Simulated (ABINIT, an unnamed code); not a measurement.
# Re (Rhenium): vibrational entropy S against temperature, fitted and tested on a withheld row

System: Re (Rhenium), 2 Re in the cell, space group P6_3/mmc. Cell as run: a = 2.774, b = 2.774, c = 4.488 Å, angles 90.0, 90.0, 120.0°, 2 atoms.

Method: DFT PBE, scalar-relativistic, plane waves, PseudoDojo norm-conserving pseudopotentials (ABINIT 10.8.3). Settings shared by all rows: cutoff 30 Ha, 12×12×6 k-mesh, nonlocal form Legendre, Gaussian occupations, smearing width 0.01 Ha, 3×3×2 q-mesh, DOS mesh 19×19×10. The base run prints -0.33 GPa, mostly the error of a finite basis; the relaxation, with a smoothed and higher cutoff, had brought the cell to rest. These are harmonic frequencies at zero temperature: anharmonic shifts and linewidths and thermal expansion are left out. Spin-orbit coupling is left out, which can matter for the heavy elements here. Electron-phonon sums were run after this but are left out, since no second program bore their λ out within 30 %; a λ that a log prints is not taken as a result. The q mesh stands for a supercell only 8.3 Å across, so branches between the solved wavevectors are rough. The cutoff lies under the value recommended for these files.

Harmonic thermodynamic functions per atom, summed over the density of states scaled to three modes an atom; melting is ignored.

The table, with one value held back:

| temperature (K) | vibrational entropy S (J/mol-atom/K) |
| --- | --- |
| 0 | 0.00 |
| 50 | 3.63 |
| 100 | 13.30 |
| 200 | 27.93 |
| 300 | 37.50 |
| 400 | 44.48 |
| 500 | 49.96 |
| 600 | 54.46 |
| 700 | 58.27 |
| 800 | 61.58 |
| 900 | 64.51 |
| 1000 | ? |

**Question.** What vibrational entropy S should the row at temperature = 1000 K hold? Fit a suitable law to the other rows.

**Law.** At high temperature the harmonic entropy is S = 3R [ln(T/θ₀) + 1] + b/T², with kθ₀ the geometric mean of ħω, so S − 3R ln T is a straight line in 1/T² (3R = 24.943 J/(mol K), T in K). Only rows from 300 K up are used. In symbols, S − 3R ln T = c0 + c1 (10⁴/T²), with vibrational entropy S in J/mol-atom/K.

**Fit.** Least squares on 7 rows: the means are 0.0413953 for 10⁴/T² and -105.05 for S − 3R ln T; the sums about the means are Sxx = 0.00744136 and Sxy = 0.0297465. So c1 = Sxy/Sxx = 3.9975 and c0 = -105.05 − c1 × 0.0413953 = -105.216.

| temperature (K) | 10⁴/T² | S − 3R ln T | computed | fit | computed − fit |
| --- | --- | --- | --- | --- | --- |
| 300 | 0.11111 | -104.7717 | 37.50 | 37.500 | 0.000 |
| 400 | 0.0625 | -104.9675 | 44.48 | 44.481 | -0.001 |
| 500 | 0.04 | -105.0535 | 49.96 | 49.957 | 0.003 |
| 600 | 0.027778 | -105.1012 | 54.46 | 54.456 | 0.004 |
| 700 | 0.020408 | -105.1362 | 58.27 | 58.272 | -0.002 |
| 800 | 0.015625 | -105.1569 | 61.58 | 61.583 | -0.003 |
| 900 | 0.012346 | -105.1649 | 64.51 | 64.508 | 0.002 |

The intercept is 3R (1 − ln θ₀), so θ₀ = exp(1 − c0/3R) = 185 K, or 128 cm⁻¹.

**Prediction.** At temperature = 1000 K, 10⁴/T² = 0.01, the fit gives S − 3R ln T = -105.1760, so the law predicts 67.127 J/mol-atom/K. The computed value is 67.12 J/mol-atom/K, within one unit of its last digit of the prediction. The row lies beyond the fitted rows, so this is an extrapolation.

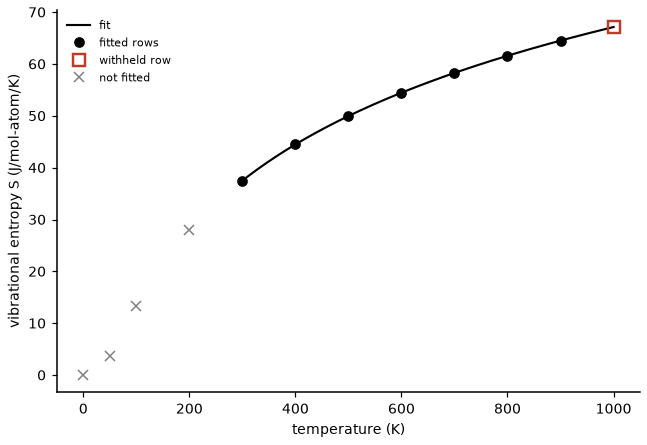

The rows, the fitted law and the withheld row.

Wall times in the study that this comes from, which may hold more runs than are used here (ABINIT, PBE, Re, 2 atoms, k-mesh 12×12×6, cutoff 30 Ha), on shared hosts:

| run | q-mesh | hardware | wall time |
| --- | --- | --- | --- |
| single point | – | 16 MPI ranks of Arm Neoverse V2 | 7.7 s |
| phonons by linear response | 3×3×2 | 16 MPI ranks of Arm Neoverse V2 | 12 min |
| phonon density of states | 3×3×2 | 1 thread of Arm Neoverse V2 | 0.61 s |

Each time is that of one step. Some steps read the files of earlier runs, which need not all be listed here.

[Hosts, paths, dates, database ids (printed as entryN), source tags and the programs' standing remarks are cut or masked in the printed files.]
